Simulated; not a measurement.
## How KF (Carobbiite, Fm-3m) expands on warming

How much does KF (Carobbiite) expand with temperature?

Experimental results on record:
- volume expansion coefficient 104.4 1e-6/K and heat capacity C_P per formula unit 49 J/mol/K near room temperature (given in “High-Throughput Prediction of Finite-Temperature Properties using the Quasi-Harmonic Approximation”, 2016, arXiv:1603.06924)
- volume expansion coefficient 95.1 1e-6/K near room temperature (given in “Descriptors for thermal expansion in solids”, 2017, arXiv:1701.03966)

Program: an electronic-structure code. Level of theory: DFT RPBE, scalar-relativistic, plane waves, PAW. Results are calculated unless marked as measured.

## Step 1: The structure

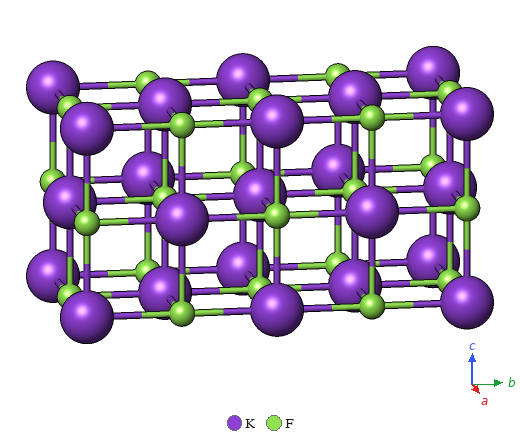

Start, viewed slightly off an axis; potassium purple, fluorine green. 1×2×1 cells are drawn. This picture shows the conventional cell, with its axes. Some periodic images of atoms are drawn too.

As a file:

```cif
data_structure
_symmetry_space_group_name_H-M 'Fm-3m'
_symmetry_Int_Tables_number 225
_cell_length_a 5.3437
_cell_length_b 5.3437
_cell_length_c 5.3437
_cell_angle_alpha 90.000
_cell_angle_beta 90.000
_cell_angle_gamma 90.000
_cell_volume 152.59
loop_
_atom_site_label
_atom_site_type_symbol
_atom_site_symmetry_multiplicity
_atom_site_Wyckoff_symbol
_atom_site_fract_x
_atom_site_fract_y
_atom_site_fract_z
_atom_site_occupancy
K1 K 4 a 0.00000 0.00000 0.00000 1
F1 F 4 b 0.50000 0.00000 0.00000 1
```

## Step 2: A first coarse run

A cheap single point shows whether the cell is a metal or an insulator and how far it is from rest; that sets the k-mesh and the occupations of what follows.

Input file input.yaml:

```yaml
crystal:
  lattice:
    - [0.0, 2.67185, 2.67185]
    - [2.67185, 0.0, 2.67185]
    - [2.67185, 2.67185, 0.0]
  atoms:
    - { symbol: K, position: [0.0, 0.0, 0.0] }
    - { symbol: F, position: [0.5, 0.5, 0.5] }
kpoints:
  mp_grid: { grid: [6, 6, 6] }
hamiltonian:
  xc: rpbe
scf:
  occupations: { method: gaussian, width: 0.1 }
output:
  forces: true
  stress: true
  eigenvalues: true
```

Launch:

```bash
$ dft run input.yaml --threads 2 --pin off --max-ram 5120MiB --backend cpu --events-out ev --progress --plain --runs-dir out
```

Numbers of over 12 decimals in the logs are rounded to 6 here.

The log of the run:

```text
Engine: dft, aarch64-unknown-linux-gnu
Pseudopotentials: kind: paw
Pseudopotential: K, paw, valence charge 9, recommended cutoff 420 eV (normal), K.paw
Pseudopotential: F, paw, valence charge 7, recommended cutoff 420 eV (normal), F.paw
Functional definition: RPBE
  parameter kappa = 0.804
  parameter beta = 0.066725
  exchange = rpbe_x(kappa = kappa, mu = beta*pi^2/3)
  correlation = pbe_c(beta = beta)
Crystal: 2 atoms, lattice volume = 38.148 Å³
Basis set: ecut = 420 eV, 725 PW (Γ), exchange–correlation on 54×54×54 points (8 copies of the dense FFT grid, shifted against one another)
Bands: 12, of which v1, the nominal top of the filled ones, is band 8 counted from 1 (7 counted from 0)
Symmetry: 48 space group operations
Space group: Fm-3m (ITA 225), of the structure as read, at distance tolerance 3.4e-5 Å
k-points: 16 of 216
Non-local potential: K, projectors of the file, l = 0: 3, l = 1: 2, l = 2: 2
Non-local potential: F, projectors of the file, l = 0: 2, l = 1: 2, l = 2: 1
PAW form: soft (Blöchl's): semilocal exchange-correlation on the pseudo side does not see the compensation charge
PAW frozen core: K, regenerated for the run's functional, and the local potential with it (the file was generated under x = pbe(κ = 0.804, μ = 0.219515), c = pbe(β = 0.066725))
PAW frozen core: F, regenerated for the run's functional, and the local potential with it (the file was generated under x = pbe(κ = 0.804, μ = 0.219515), c = pbe(β = 0.066725))
PAW one-centre angular grid: K, 110 points (default); XC on 64 Gauss nodes
PAW one-centre angular grid: F, 110 points (default); XC on 64 Gauss nodes
Initial density: superposition of atomic densities (neutral atoms: chi_scale 0, normalization atom), corrected by the library's trained network
Initial wavefunctions: pseudopotential atomic-orbital guess
Functional: x = rpbe, c = pbe(β = 0.066725)
SCF iter   1: F=—  HF=-2355.087399 eV  |F-HF|=—  |Δ(HF+E_count)|=         —  Δρ=5.64e-3  dr2=1.08e-2  ethr=1.77e-3  ⟨swp⟩=5.6  Hψ=1195  notcnv=0
preconditioner: auto → none  [insulator: Δε(μ)=6.607 eV  Ē_g=17.885 eV  σ=0.100 eV  W_gap=1.00  n_scr=14 (ndim 8)  ℏωp=22.5 eV  f_vac=0.122  D(μ)=0.00/eV (n_scr^D=0)  ε∞_Penn≈2.6]
SCF iter   2: F=—  HF=-2355.086514 eV  |F-HF|=—  |Δ(HF+E_count)|=   8.85e-4  Δρ=4.77e-3  dr2=4.21e-3  ethr=6.73e-5  ⟨swp⟩=2.0  Hψ=453  notcnv=0
SCF iter   3: F=—  HF=-2355.085370 eV  |F-HF|=—  |Δ(HF+E_count)|=   1.14e-3  Δρ=1.16e-3  dr2=2.21e-4  ethr=2.63e-5  ⟨swp⟩=2.0  Hψ=240  notcnv=0
SCF iter   4: F=—  HF=-2355.085406 eV  |F-HF|=—  |Δ(HF+E_count)|=   3.69e-5  Δρ=2.54e-4  dr2=2.15e-5  ethr=1.38e-6  ⟨swp⟩=2.0  Hψ=320  notcnv=0
SCF iter   5: F=—  HF=-2355.085386 eV  |F-HF|=—  |Δ(HF+E_count)|=   2.06e-5  Δρ=2.15e-5  dr2=1.01e-7  ethr=1.34e-7  ⟨swp⟩=2.0  Hψ=240  notcnv=0
SCF iter   6: F=-2355.085386 eV  HF=-2355.085386 eV  |F-HF|=1.25e-9  |Δ(HF+E_count)|=   6.50e-8  Δρ=5.74e-6  dr2=8.23e-9  ethr=6.25e-10  ⟨swp⟩=5.0  Hψ=913  notcnv=0
SCF 1 converged in 6 iterations: F = -2355.085386 eV  dr2 = 8.23e-9
  greatest PAW one-centre occupation: 0.988 electrons in one spin orbital (limit 2), on the K atom at site 0 (counted from 0), in its partial waves of l = 0
SCF converged after 6 iterations
Free energy (F): -2355.085386 eV
Harris-Foulkes:  -2355.085386 eV  (|F-HF|=1.25e-9)
Internal energy: -2355.085386 eV  (E = F + TS)
E sigma→0 (E₀):  -2355.085386 eV
Fermi energy:    4.947664 eV
--- Per-component energies (eV) ---
  E_band       = -122.851907
  E_kinetic    = 463.714439
  E_local      = -1111.743719  (includes V_loc(G=0)·N_el)
  E_nonlocal   = 84.089532
  E_hartree    = 402.352073
  E_xc         = -218.106268
  E_vxc        = -270.043877  (∫ρ·V_xc dr)
  E_paw        = -987.259471  (= ΣΔE_a)
  E_vpaw       = -93.572456  (= ΣTr[D̂ρ^β])
  E_aug_tail   = 0.002081  (compensation charges beyond the density's cutoff)
  E_ewald      = -988.061939
  E_core_change = -0.072114  (= ΣΔE_core)
  E_smearing   = -0.000000  (= −TS)
  E_closure    = -0.000000  (closes the sum)
  Σ components = -2355.085386   (vs F -2355.085386, Δ=0.00e0)
--- Forces (eV/Å), atoms counted from 1 ---
  atom   1  K     -0.00000000     0.00000000    -0.00000000
  atom   2  F      0.00000000    -0.00000000    -0.00000000
  max |Σ_I F_I| component: 2.90e-29 eV/Å
--- Stress (GPa, compression-positive) ---
        4.071221       0.000000      -0.000000
        0.000000       4.071221      -0.000000
       -0.000000      -0.000000       4.071221
  P = ⅓ Tr σ = 4.0712 GPa (40.712 kbar)
--- Band table (eV; the first three rows and the last of 16) ---
  k-point 0: bands = [... 4 lower, -7.8249, 1.6894, 1.6894, 1.6894, 8.2043, 12.4713, 12.4713, 12.4713]
  k-point 1: bands = [... 4 lower, -7.8337, 1.4710, 1.6021, 1.6021, 8.9342, 12.1420, 12.8147, 12.8147]
  k-point 2: bands = [... 4 lower, -7.8511, 1.1000, 1.4333, 1.4333, 10.4536, 12.0108, 13.4920, 13.4920]
  k-point 15: bands = [... 4 lower, -7.9376, 1.3812, 1.5037, 1.5750, 10.8665, 12.5537, 12.7417, 15.1499]
```

It took 0.85 s on 2 threads of Arm Neoverse V2, shared host; peak memory 0.26 GiB; 1.1 s of CPU time.

Numbers from this step:

```
pressure          : 4.071 GPa
gap on the k-mesh : 6.515 eV
volume per atom   : 19.07 Å³
```

The start is under 4.1 GPa at this level and looks like an insulator or semiconductor on this mesh.

## Step 3: Finding the static equilibrium

The vibrations must be taken about the equilibrium of this functional, not about the starting cell, so the structure is relaxed.

input.yaml, the sections that differ from step 2:

```yaml
kpoints:
  mp_grid: { grid: [8, 8, 8] }
scf:
  occupations: { method: gaussian, width: 0.02 }
output:
  forces: true
  stress: true
  eigenvalues: true
  write_density: true
  write_potential: true
  elf: true
  volumetric_format: npy
relax:
  adjacent_minimum: "off"
  f_tol: 0.005
  max_steps: 80
  cell: { stress_tol: 0.05 }
# crystal, hamiltonian: as in step 2
```

The log of the run:

```text
[...]
Crystal: 2 atoms, lattice volume = 38.148 Å³
Basis set: ecut = 420 eV, 725 PW (Γ), exchange–correlation on 54×54×54 points (8 copies of the dense FFT grid, shifted against one another)
Bands: 12, of which v1, the nominal top of the filled ones, is band 8 counted from 1 (7 counted from 0)
Symmetry: 48 space group operations
[...]
k-points: 29 of 512
[...]
SCF iter   1: F=—  HF=-2355.087457 eV  |F-HF|=—  |Δ(HF+E_count)|=         —  Δρ=5.67e-3  dr2=1.09e-2  ethr=1.77e-3  ⟨swp⟩=6.0  Hψ=2289  notcnv=0
[...]
SCF iter   6: F=-2355.085438 eV  HF=-2355.085438 eV  |F-HF|=9.01e-10  |Δ(HF+E_count)|=   5.72e-8  Δρ=6.09e-6  dr2=9.56e-9  ethr=6.25e-10  ⟨swp⟩=9.0  Hψ=2325  notcnv=0
SCF 1 converged in 6 iterations: F = -2355.085438 eV  dr2 = 9.56e-9
[...]
relax step   1: F+E_penalty+E_count = -2355.08543794 eV  Δ(F+E_penalty+E_count) = +0.000e0 eV  max|allowed force component| = 1.650e-29 eV/Å  Δτ_max = 0.0000 Å  P = +4.072 GPa  Ω = 38.148 Å³  (6 SCF iters, dr2 threshold 1.00e-7 eV, accepted)
Crystal: 2 atoms, lattice volume = 42.996 Å³
Basis set: ecut = 420 eV, 869 PW (Γ), exchange–correlation on 54×54×54 points (8 copies of the dense FFT grid, shifted against one another)
[...]
iter 1 solved again at ethr=2.51e-4 eV; its pass at ethr=3.10e-3 eV (dr2=4.02e-2 eV) is discarded
[...]
SCF iter   6: F=-2355.128292 eV  HF=-2355.128292 eV  |F-HF|=1.17e-8  |Δ(HF+E_count)|=   3.51e-6  Δρ=1.02e-5  dr2=3.21e-8  ethr=1.25e-9  ⟨swp⟩=10.1  Hψ=2601  notcnv=0
SCF 2 converged in 6 iterations: F = -2355.128292 eV  dr2 = 3.21e-8
relax step   2: F+E_penalty+E_count = -2355.12829246 eV  Δ(F+E_penalty+E_count) = -4.285e-2 eV  max|allowed force component| = 5.407e-30 eV/Å  Δτ_max = 0.0000 Å  P = -0.448 GPa  Ω = 42.996 Å³  energy of the carried Pulay correction = -7.309e-3 eV  (6 SCF iters, dr2 threshold 2.00e-7 eV, accepted)
Crystal: 2 atoms, lattice volume = 42.462 Å³
[...]
SCF iter   5: F=-2355.129854 eV  HF=-2355.129854 eV  |F-HF|=2.65e-8  |Δ(HF+E_count)|=   4.13e-7  Δρ=6.00e-6  dr2=8.45e-9  ethr=1.25e-9  ⟨swp⟩=8.1  Hψ=2291  notcnv=0
SCF 3 converged in 5 iterations: F = -2355.129854 eV  dr2 = 8.45e-9
relax step   3: F+E_penalty+E_count = -2355.12985388 eV  Δ(F+E_penalty+E_count) = -1.561e-3 eV  max|allowed force component| = 5.456e-30 eV/Å  Δτ_max = 0.0000 Å  P = -0.029 GPa  Ω = 42.462 Å³  energy of the carried Pulay correction = -6.546e-3 eV  (5 SCF iters, dr2 threshold 2.00e-7 eV, accepted)
[...]
relax step   4: F+E_penalty+E_count = -2355.14384245 eV  Δ(F+E_penalty+E_count) = -1.399e-2 eV  max|allowed force component| = 1.190e-29 eV/Å  Δτ_max = 0.0000 Å  P = +0.597 GPa  Ω = 42.462 Å³  stress off target by 5.97e-1 GPa  SCF on the basis re-selected at this cell (its energy is not comparable with the rows above)  (6 SCF iters)
[...]
relax step   5: F+E_penalty+E_count = -2355.14436850 eV  Δ(F+E_penalty+E_count) = -5.261e-4 eV  max|allowed force component| = 7.757e-30 eV/Å  Δτ_max = 0.0000 Å  P = +0.147 GPa  Ω = 43.219 Å³  energy of the carried Pulay correction = -1.217e-3 eV  (5 SCF iters, dr2 threshold 2.00e-7 eV, accepted)
[...]
relax step   6: F+E_penalty+E_count = -2355.14403536 eV  Δ(F+E_penalty+E_count) = +3.331e-4 eV  max|allowed force component| = 6.557e-30 eV/Å  Δτ_max = 0.0000 Å  P = +0.005 GPa  Ω = 43.472 Å³  energy of the carried Pulay correction = -1.670e-3 eV  (5 SCF iters, dr2 threshold 5.38e-8 eV, accepted)
[...]
SCF iter   6: F=-2355.145727 eV  HF=-2355.145727 eV  |F-HF|=2.82e-10  |Δ(HF+E_count)|=   2.66e-8  Δρ=3.03e-7  dr2=5.21e-12  ethr=1.00e-12  ⟨swp⟩=4.0  Hψ=1584  notcnv=0
SCF 7 converged in 6 iterations: F = -2355.145727 eV  dr2 = 5.21e-12
relax step   7: F+E_penalty+E_count = -2355.14572746 eV  Δ(F+E_penalty+E_count) = -1.692e-3 eV  max|allowed force component| = 2.580e-30 eV/Å  Δτ_max = 0.0000 Å  P = +0.029 GPa  Ω = 43.472 Å³  stress off target by 2.90e-2 GPa  SCF on the basis re-selected at this cell (its energy is not comparable with the rows above)  (6 SCF iters)
[...]
SCF converged after 6 iterations
Free energy (F): -2355.145727 eV
[...]
Internal energy: -2355.145727 eV  (E = F + TS)
E sigma→0 (E₀):  -2355.145727 eV
Fermi energy:    3.782590 eV
[...]
--- Stress (GPa, compression-positive) ---
        0.028988      -0.000000      -0.000000
       -0.000000       0.028988      -0.000000
       -0.000000      -0.000000       0.028988
  P = ⅓ Tr σ = 0.0290 GPa (0.290 kbar)
--- Band table (eV; the first three rows and the last of 29) ---
  k-point 0: bands = [... 4 lower, -9.1263, 0.8591, 0.8591, 0.8591, 6.7060, 11.2460, 11.2460, 11.2460]
  k-point 1: bands = [... 4 lower, -9.1304, 0.7505, 0.8220, 0.8220, 7.0853, 11.0346, 11.4197, 11.4197]
  k-point 2: bands = [... 4 lower, -9.1402, 0.5172, 0.7339, 0.7339, 8.0607, 10.7031, 11.8384, 11.8384]
  k-point 28: bands = [... 4 lower, -9.1919, 0.5537, 0.6814, 0.6814, 10.3477, 10.3477, 11.4408, 13.3537]
--- Relaxed structure (5 steps of the walk, 5 accepted, 2 SCFs on fresh bases) ---
  F+E_penalty+E_count = -2355.14572746 eV   max|allowed force component| = 2.580e-30 eV/Å   (the final SCF, on the basis selected at the relaxed cell)
  cell:  # Å, volume = 43.4715 Å³
    - [0, 2.790775, 2.790775]
    - [2.790775, 0, 2.790775]
    - [2.790775, 2.790775, 0]
  atoms:
    - { symbol: K, position: [0, 0, 0] }
    - { symbol: F, position: [0.5, 0.5, 0.5] }
```

It took 3.8 s on 2 threads; peak memory 0.29 GiB.

Step by step:

| step | energy less that of the first step (eV) | largest force component (eV/Å) | pressure (GPa) | volume (Å³) |
| --- | --- | --- | --- | --- |
| 1 | 0.0000 | 0.0000 | 4.07 | 38.15 |
| 2 | -0.0429 | 0.0000 | -0.45 | 43.00 |
| 3 | -0.0444 | 0.0000 | -0.03 | 42.46 |
| 4* | -0.0584 | 0.0000 | 0.60 | 42.46 |
| 5 | -0.0589 | 0.0000 | 0.15 | 43.22 |
| 6 | -0.0586 | 0.0000 | 0.01 | 43.47 |
| 7* | -0.0603 | 0.0000 | 0.03 | 43.47 |

Relaxation steps marked * repeat the geometry before them on a plane-wave basis chosen anew for their cell, so energy and pressure can jump there.

The run keeps the 48 symmetry operations that it works with, so distortions that break them were not tested.

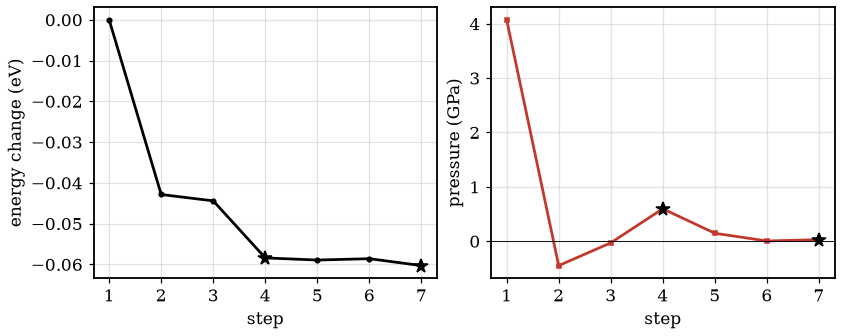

Energy and pressure along the relaxation. Stars mark steps on a basis chosen anew.

| conventional cell, symmetrised | before | after | change |
| --- | --- | --- | --- |
| a (Å) | 5.344 | 5.582 | +4.5 % |
| b (Å) | 5.344 | 5.582 | +4.5 % |
| c (Å) | 5.344 | 5.582 | +4.5 % |
| volume (Å³/atom) | 19.07 | 21.74 | +14.0 % |

Final coordinates:

```
K F
1.0
     0.00000    2.79078    2.79078
     2.79078    0.00000    2.79078
     2.79078    2.79078    0.00000
K F
1 1
Cartesian
  0.0000 0.0000 0.0000
  2.7908 2.7908 2.7908
```

Numbers from this step:

- pressure: 0.02899 GPa
- gap on the k-mesh: 5.847 eV
- volume per atom: 21.74 Å³

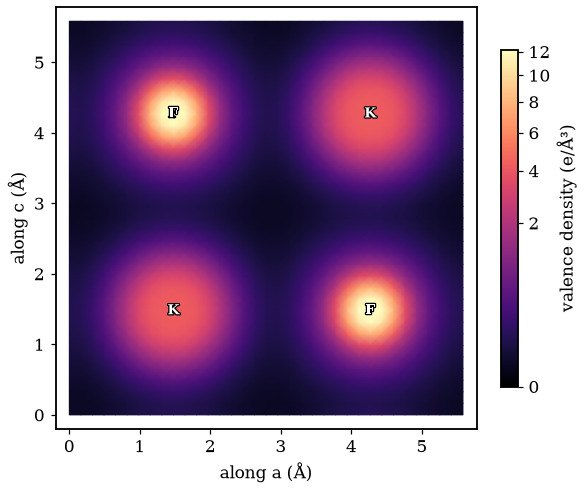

Valence density in the ac plane of the conventional cell at fractional y = 0.000, with atoms of K and F within 0.2 Å of it. It is the smooth field of the valence electrons, not physical close to the nuclei. The map starts off the cell's origin, so that atoms lie inside it. The colour scale is stretched toward low values.

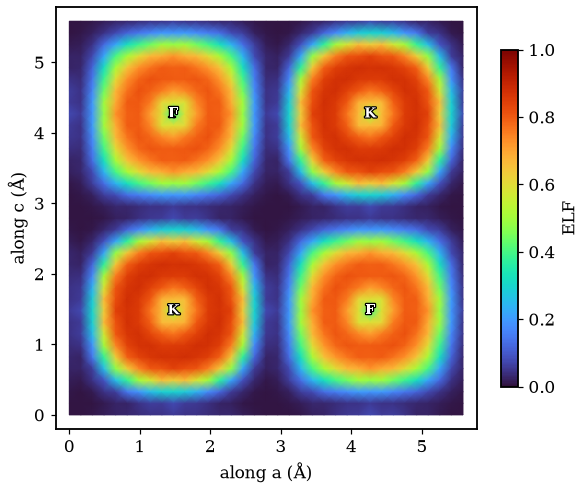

ELF in the ac plane of the conventional cell at fractional y = 0.000, with atoms of K and F within 0.2 Å of it. It is the smooth field of the valence electrons, not physical close to the nuclei. The map starts off the cell's origin, so that atoms lie inside it.

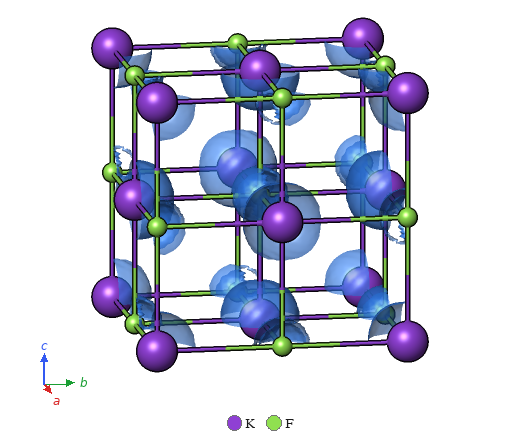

Surface of ELF = 0.8.

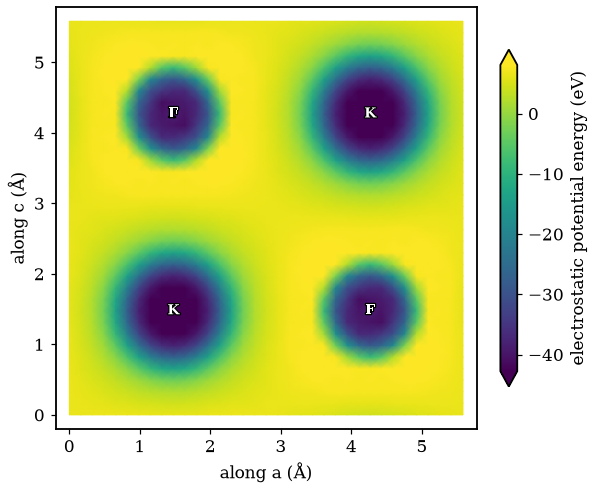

Electrostatic potential energy in the ac plane of the conventional cell at fractional y = 0.000, with atoms of K and F within 0.2 Å of it. With pseudopotentials it is smooth inside the atoms' cores, unlike the true potential. The map starts off the cell's origin, so that atoms lie inside it.

The relaxation ends with a pressure of 0.03 GPa.

## Step 4: A second relaxation

The relaxation is run once more from where the first one ended, as the script does after a large change of volume or of the gap, with mesh and occupations reviewed.

input.yaml, the sections that differ from step 3:

```yaml
crystal:
  lattice:
    - [0.0, 2.7907753574, 2.7907753574]
    - [2.7907753574, 0.0, 2.7907753574]
    - [2.7907753574, 2.7907753574, 0.0]
  atoms:
    - { symbol: K, position: [0.0, 0.0, 0.0] }
    - { symbol: F, position: [0.5, 0.5, 0.5] }
output:
  forces: true
  stress: true
  eigenvalues: true
# kpoints, hamiltonian, scf, relax: as in step 3
```

The log of the run:

```text
[...]
Crystal: 2 atoms, lattice volume = 43.472 Å³
Basis set: ecut = 420 eV, 869 PW (Γ), exchange–correlation on 54×54×54 points (8 copies of the dense FFT grid, shifted against one another)
Bands: 12, of which v1, the nominal top of the filled ones, is band 8 counted from 1 (7 counted from 0)
Symmetry: 48 space group operations
[...]
k-points: 29 of 512
[...]
k-point 28: bands = [... 4 lower, -9.1919, 0.5537, 0.6814, 0.6814, 10.3477, 10.3477, 11.4408, 13.3537]
--- Relaxed structure (1 steps of the walk, 1 accepted, 1 SCFs on fresh bases) ---
[...]
cell:  # Å, volume = 43.4715 Å³
    - [0.0, 2.7907753574, 2.7907753574]
    - [2.7907753574, 0.0, 2.7907753574]
    - [2.7907753574, 2.7907753574, 0.0]
  atoms:
    - { symbol: K, position: [0.0, 0.0, 0.0] }
    - { symbol: F, position: [0.5, 0.5, 0.5] }
[key lines of the parts left out:]
SCF converged after 7 iterations
Free energy (F): -2355.145727 eV
Fermi energy:    3.782589 eV
P = ⅓ Tr σ = 0.0290 GPa (0.290 kbar)
```

The job ended after 1.2 s (2 threads; peak memory 0.29 GiB; 2.3 s of CPU time).

Little changed from the start: no atom moved by 0.005 Å and no cell edge by 0.1 %.

Numbers from this step:

```yaml
pressure: 0.02898 GPa
```

## Step 5: Relaxing to small residual forces and stress

The relaxation is repeated with tighter thresholds on force and stress, since phonons are sensitive to what is left; a change of mesh or smearing in the input moves the cell too.

input.yaml, the sections that differ from step 4:

```yaml
scf:
  occupations: { method: fixed }
relax:
  adjacent_minimum: "off"
  f_tol: 0.001
  max_steps: 60
  cell: { stress_tol: 0.01 }
# crystal, kpoints, hamiltonian, output: as in step 4
```

The log of the run:

```text
[...]
Crystal: 2 atoms, lattice volume = 43.472 Å³
Basis set: ecut = 420 eV, 869 PW (Γ), exchange–correlation on 54×54×54 points (8 copies of the dense FFT grid, shifted against one another)
Bands: 12, of which v1, the nominal top of the filled ones, is band 8 counted from 1 (7 counted from 0)
Symmetry: 48 space group operations
[...]
k-points: 29 of 512
[...]
k-point 28: bands = [... 4 lower, -9.2032, 0.5474, 0.6743, 0.6743, 10.3362, 10.3362, 11.4274, 13.3381]
--- Relaxed structure (2 steps of the walk, 2 accepted, 1 SCFs on fresh bases) ---
[...]
cell:  # Å, volume = 43.5241 Å³
    - [0, 2.791900, 2.791900]
    - [2.791900, 0, 2.791900]
    - [2.791900, 2.791900, 0]
  atoms:
    - { symbol: K, position: [0, 0, 0] }
    - { symbol: F, position: [0.5, 0.5, 0.5] }
[key lines of the parts left out:]
SCF converged after 7 iterations
Free energy (F): -2355.145744 eV
Fermi energy:    0.852067 eV
P = ⅓ Tr σ = 0.0015 GPa (0.015 kbar)
```

Run time: 1.6 s. Hardware: 2 threads; peak memory 0.29 GiB; 3.1 s of CPU time.

Little changed from the start: no atom moved by 0.005 Å and no cell edge by 0.1 %.

This step gave:

| Property | Result |
| --- | --- |
| pressure | 0.001520 GPa |
| gap on the k-mesh | 5.841 eV |
| volume per atom | 21.76 Å³ |

The residual pressure is 0.0015 GPa, small enough for phonons.

(Part 1 of 3 ends here.)

[Logs are printed without paths, hosts, clocks, repeated set-up lines and the standing remarks that a program may print on its own settings, such as how far it seeks lower states.]

[Hosts, paths, dates, database ids (printed as entryN), source tags and the programs' standing remarks are cut or masked in the printed files.]

[A step with changed settings may run another functional than the one named; its input shows which.]
